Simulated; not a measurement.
# GeH8OSi2: one molecule under many settings, part 2 of 2

Gaussian basis; the settings change from run to run.

### 7 SVWN5/STO-3G

Set apart from the defaults: finite nuclei.

in.yaml reads:

```yaml
crystal:
  periodic: [false, false, false]
  atoms:
    - {symbol: Si, position_ang: [0.137320, 2.481602, 0.274936]}
    - {symbol: O, position_ang: [0.132081, 0.853743, 0.113943]}
    - {symbol: Si, position_ang: [-0.782416, -0.477172, -0.165703]}
    - {symbol: Ge, position_ang: [0.626973, -2.392025, -0.143331]}
    - {symbol: H, position_ang: [-0.725800, 2.885746, 1.415723]}
    - {symbol: H, position_ang: [1.532313, 2.916461, 0.525423]}
    - {symbol: H, position_ang: [-0.371122, 3.120385, -0.967356]}
    - {symbol: H, position_ang: [-1.833465, -0.596172, 0.883207]}
    - {symbol: H, position_ang: [-1.464828, -0.351983, -1.483952]}
    - {symbol: H, position_ang: [1.707447, -2.291028, -1.232838]}
    - {symbol: H, position_ang: [1.324014, -2.544844, 1.218806]}
    - {symbol: H, position_ang: [-0.205517, -3.659913, -0.404760]}
basis:
  gaussian: {orbitals: STO-3G, nuclear_model: gaussian}
hamiltonian: {xc: {name: SVWN5}}
output: {forces: true}
```

The run is started by

```console
$ dft run in.yaml --threads 4 --pin off --events-out ev --progress --plain --max-ram 10444MiB
```

Output, shortened:

```text
Functional definition: SVWN5
  name "SVWN5"
  cite "Dirac, Proc. Camb. Phil. Soc. 26, 376 (1930) doi:10.1017/S0305004100016108"
  cite "Slater, Phys. Rev. 81, 385 (1951) doi:10.1103/PhysRev.81.385"
  cite "Vosko, Wilk & Nusair, Can. J. Phys. 58, 1200 (1980) doi:10.1139/p80-159"
[...]
552 factors; integrals over basis functions are off by at most 3.7e-5 eV
[...]
mean field -73415.66142295 eV, -2697.9757943708 hartree, gradient 3.0e-5 eV, S^2 0.000000; 0 other end points of the search recorded, 0 dependent functions left out
[...]
reference -73415.66144723 eV, -2697.9757952631 hartree; 38, 38 occupied and 11, 11 virtual orbitals, 552 factors
Total energy: -73415.66144723 eV, -2697.9757952631 hartree
Atom 0 at     0.137320     2.481602     0.274936 Å, force    -0.481980     0.408655    -0.039469 eV/Å
Atom 1 at     0.132081     0.853743     0.113943 Å, force     0.748386    -0.348960     0.087544 eV/Å
Atom 2 at    -0.782416    -0.477172    -0.165703 Å, force     0.112895    -0.774089    -0.065526 eV/Å
Atom 3 at     0.626973    -2.392025    -0.143331 Å, force     0.538523    -0.881757    -0.007230 eV/Å
Atom 4 at    -0.725800     2.885746     1.415723 Å, force     0.373064    -0.005286    -0.458465 eV/Å
Atom 5 at     1.532313     2.916461     0.525423 Å, force    -0.602868    -0.203221    -0.108983 eV/Å
Atom 6 at    -0.371122     3.120385    -0.967356 Å, force     0.224886    -0.101269     0.537745 eV/Å
Atom 7 at    -1.833465    -0.596172     0.883207 Å, force     0.362335    -0.041404    -0.455240 eV/Å
Atom 8 at    -1.464828    -0.351983    -1.483952 Å, force     0.208904    -0.143626     0.525387 eV/Å
Atom 9 at     1.707447    -2.291028    -1.232838 Å, force    -1.810280    -0.237046     1.863229 eV/Å
Atom 10 at     1.324014    -2.544844     1.218806 Å, force    -1.154390     0.197372    -2.331033 eV/Å
Atom 11 at    -0.205517    -3.659913    -0.404760 Å, force     1.480526     2.130632     0.452040 eV/Å
Dipole moment:    -0.092529     0.068801    -0.008068 e Å
```

Wall time 0.65 s (4 threads of Intel Xeon Platinum 8259CL at 2.50GHz, shared host).

Largest force 2.634 eV/Å, dipole 0.56 D.

### 8 BLYP/cc-pVTZ-DK

This run has density fitting with cc-pVTZ-jkfit, a point charge of 2.00 e beside it.

Edit in.yaml of step 7 so:

```diff
@@ -16,4 +16,3 @@
 basis:
-  gaussian: {orbitals: STO-3G, nuclear_model: gaussian}
-hamiltonian: {xc: {name: SVWN5}}
-output: {forces: true}
+  gaussian: {orbitals: cc-pVTZ-DK, fitting: {mean_field: cc-pVTZ-jkfit}, point_charges: [{charge: 2.00, position_ang: [5.597, 0.987, 0.772]}]}
+hamiltonian: {xc: {name: BLYP}}
```

Same command.

Output:

```text
Functional definition: BLYP
  name "BLYP"
  cite "Becke, Phys. Rev. A 38, 3098 (1988) doi:10.1103/PhysRevA.38.3098"
  cite "Lee, Yang & Parr, Phys. Rev. B 37, 785 (1988) doi:10.1103/PhysRevB.37.785"
  parameter beta = 0.0042
  parameter a = 0.04918
  parameter b = 0.132
  parameter c = 0.2533
  parameter d = 0.349
  exchange = b88_x(beta = beta)
  correlation = lyp_c(a = a, b = b, c = c, d = d)
768 factors; integrals over basis functions are off by at most 7.4e-1 eV
mean field evaluation 1: about -75076.1607 eV, gradient 7.1e1 eV
mean field evaluation 2: about -75032.4980 eV, gradient 1.6e2 eV
mean field evaluation 4: about -75084.2504 eV, gradient 6.8e0 eV
mean field evaluation 8: about -75084.3357 eV, gradient 1.2e-1 eV
mean field evaluation 16: about -75084.3357 eV, gradient 2.7e-5 eV
mean field -75084.33573309 eV, -2759.2984442003 hartree, gradient 2.7e-5 eV, S^2 0.000000; 0 other end points of the search recorded, 0 dependent functions left out
reference -75084.33619182 eV, -2759.2984610583 hartree; 38, 38 occupied and 215, 215 virtual orbitals, 768 factors
Total energy: -75084.33619182 eV, -2759.2984610583 hartree
Relativity: scalar
```

Wall time 2.3 s (4 threads of Intel Xeon Platinum 8259CL at 2.50GHz, shared host).

### 9 r2SCAN/def2-SVP

Options: D4 dispersion.

Edit in.yaml of step 8 so:

```diff
@@ -16,3 +16,3 @@
 basis:
-  gaussian: {orbitals: cc-pVTZ-DK, fitting: {mean_field: cc-pVTZ-jkfit}, point_charges: [{charge: 2.00, position_ang: [5.597, 0.987, 0.772]}]}
-hamiltonian: {xc: {name: BLYP}}
+  gaussian: {orbitals: def2-SVP}
+hamiltonian: {xc: {name: r2SCAN}, dispersion: d4}
```

Same command.

Output:

```text
Functional definition: r2SCAN
  name "r2SCAN"
  cite "Furness, Kaplan, Ning, Perdew & Sun, J. Phys. Chem. Lett. 11, 8208 (2020) doi:10.1021/acs.jpclett.0c02405"
  cite "Furness, Kaplan, Ning, Perdew & Sun, J. Phys. Chem. Lett. 11, 9248 (2020) doi:10.1021/acs.jpclett.0c03077"
  parent r2scan
  parameter k0 = 0.174
  parameter k1 = 0.065
  parameter a1 = 4.9479
  exchange = r2scan_x(k0 = k0, k1 = k1, a1 = a1)
  correlation = r2scan_c
1350 factors; their error is unknown
mean field evaluation 1: about -74431.8429 eV, gradient 5.1e1 eV
mean field evaluation 2: about -74416.5419 eV, gradient 1.0e2 eV
mean field evaluation 4: about -74436.2302 eV, gradient 3.5e0 eV
mean field evaluation 8: about -74436.2517 eV, gradient 3.7e-2 eV
mean field evaluation 16: about -74436.1527 eV, gradient 3.3e-5 eV
mean field -74436.15273695 eV, -2735.4781584464 hartree, gradient 3.3e-5 eV, S^2 0.000000; 0 other end points of the search recorded, 0 dependent functions left out
reference -74436.15275009 eV, -2735.4781589294 hartree; 38, 38 occupied and 84, 84 virtual orbitals, 1350 factors
Total energy: -74436.21871683 eV, -2735.4805831623 hartree
```

Wall time 1.9 s (4 threads of Intel Xeon Platinum 8259CL at 2.50GHz, shared host).

### 10 wB97X/x2c-TZVPPall

Set apart from the defaults: atoms shaken by 0.15 Å.

in.yaml reads:

```yaml
crystal:
  periodic: [false, false, false]
  atoms:
    - {symbol: Si, position_ang: [0.239783, 2.288434, 0.332176]}
    - {symbol: O, position_ang: [0.412266, 0.728776, 0.140917]}
    - {symbol: Si, position_ang: [-0.863130, -0.339081, -0.351819]}
    - {symbol: Ge, position_ang: [0.479783, -2.305338, -0.149061]}
    - {symbol: H, position_ang: [-0.608321, 2.836707, 1.607155]}
    - {symbol: H, position_ang: [1.672180, 2.513264, 0.605196]}
    - {symbol: H, position_ang: [-0.240168, 3.090667, -1.140702]}
    - {symbol: H, position_ang: [-1.909781, -0.624203, 0.702592]}
    - {symbol: H, position_ang: [-1.512770, -0.261455, -1.386879]}
    - {symbol: H, position_ang: [1.750291, -2.549995, -1.156466]}
    - {symbol: H, position_ang: [0.980384, -2.506216, 1.352082]}
    - {symbol: H, position_ang: [-0.293652, -3.675601, -0.519467]}
basis:
  gaussian: {orbitals: x2c-TZVPPall}
hamiltonian: {xc: {name: wB97X}}
output: {forces: true}
```

Same command.

Output, shortened:

```text
Functional definition: wB97X
  name "wB97X"
  cite "Chai & Head-Gordon, J. Chem. Phys. 128, 084106 (2008) doi:10.1063/1.2834918"
  cite "Becke, J. Chem. Phys. 107, 8554 (1997) doi:10.1063/1.475007"
[...]
  # The coefficients of nought are those of the uniform gas.
[...]
      + exact_x_lr(omega)
[...]
      + integral(e_c_pw_opposite_spin*poly(b97_u_opposite, 1, cos1, cos2, cos3, cos4))
1635 factors; their error is unknown
367 factors; integrals over basis functions are off by at most 1.8e-5 eV
[...]
mean field -75080.74304463 eV, -2759.1664153345 hartree, gradient 6.4e-5 eV, S^2 0.000000; 0 other end points of the search recorded, 0 dependent functions left out
[...]
reference -75080.74299916 eV, -2759.1664136638 hartree; 38, 38 occupied and 237, 237 virtual orbitals, 1635 factors
Total energy: -75080.74299916 eV, -2759.1664136638 hartree
Relativity: scalar
[...]
Atom 2 at    -0.863130    -0.339081    -0.351819 Å, force     5.706596    -2.123040     8.355987 eV/Å
Atom 3 at     0.479783    -2.305338    -0.149061 Å, force     0.684541    -1.961504    -0.674385 eV/Å
Atom 4 at    -0.608321     2.836707     1.607155 Å, force     0.693687    -0.854324    -1.684317 eV/Å
Atom 5 at     1.672180     2.513264     0.605196 Å, force    -0.023197     0.902850     0.036521 eV/Å
Atom 6 at    -0.240168     3.090667    -1.140702 Å, force     0.514423    -1.306995     2.384379 eV/Å
Atom 7 at    -1.909781    -0.624203     0.702592 Å, force     0.394529     0.642766    -0.090637 eV/Å
Atom 8 at    -1.512770    -0.261455    -1.386879 Å, force    -3.882546     1.352943    -7.305259 eV/Å
Atom 9 at     1.750291    -2.549995    -1.156466 Å, force    -0.997596     0.650918     0.960113 eV/Å
Atom 10 at     0.980384    -2.506216     1.352082 Å, force    -0.288105     0.290762    -0.943748 eV/Å
Atom 11 at    -0.293652    -3.675601    -0.519467 Å, force     0.245879     1.011535     0.407977 eV/Å
Dipole moment:    -0.328833     0.233284    -0.091905 e Å
```

Wall time 12 s (4 threads of Intel Xeon Platinum 8259CL at 2.50GHz, shared host); peak memory 1.2 GiB.

Largest force 10.339 eV/Å, dipole 1.99 D.

### 11 All runs side by side

```tsv
level	charge	multiplicity	geometry	functions	energy (eV)	time
CAM-B3LYP/def2-mTZVPP	0	3	relaxed	154	-74450.612	12 s
wB97M-V/cc-pVTZ-DK	0	1	relaxed	253	-75074.635	13 s
SPW92/cc-pVDZ	0	1	relaxed	117	-74285.111	1.1 s
CAM-B3LYP/6-31G	1	2	relaxed	80	-74431.622	4.7 s
B2PLYP/def2-mTZVPP	0	1	relaxed	154	-74434.766	22 s
SVWN5/STO-3G	0	1	relaxed	49	-73415.661	0.65 s
BLYP/cc-pVTZ-DK	0	1	relaxed, point charge	253	-75084.336	2.3 s
r2SCAN/def2-SVP	0	1	relaxed	122	-74436.219	1.9 s
wB97X/x2c-TZVPPall	0	1	shaken	275	-75080.743	12 s
```

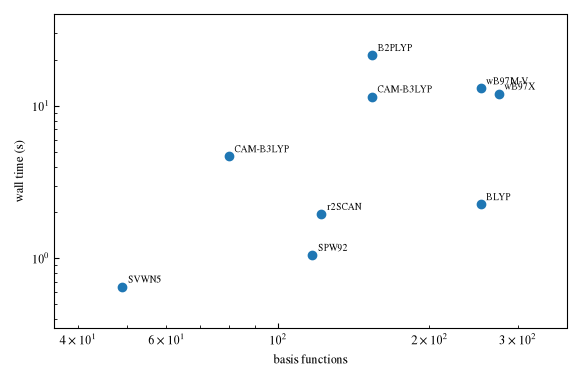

Wall time against the number of basis functions (shared host).

### 12 Results

What follows sums up all 2 parts.

| quantity | value |
| --- | --- |
| runs | 9 |
| quickest | SVWN5/STO-3G, 0.65 s |
| slowest | B2PLYP/def2-mTZVPP, 22 s |
| spread of total energies, same state and geometry | 1659.0 eV |
| dipole, same state and geometry | 0.42 to 0.56 D |

**Reading.** Run time spans a factor of 33, from SVWN5/STO-3G to B2PLYP/def2-mTZVPP. The jobs differ in tasks and options as well as level. The totals spread over 1659 eV; they can't be compared across methods or bases. Some of these runs are scalar-relativistic and others not, which shifts the totals of all-electron atoms past neon by several eV an atom and more; core potentials, where a basis has them, take the core out of the total altogether. At the PBE0-D4/def2-TZVP geometry and in the same state, the sound runs without point charges leave forces up to 2.63 eV/Å (SVWN5/STO-3G), against 10.3 eV/Å where the atoms were moved. At that geometry and state the dipole changes by 31 % between the lowest and highest value.
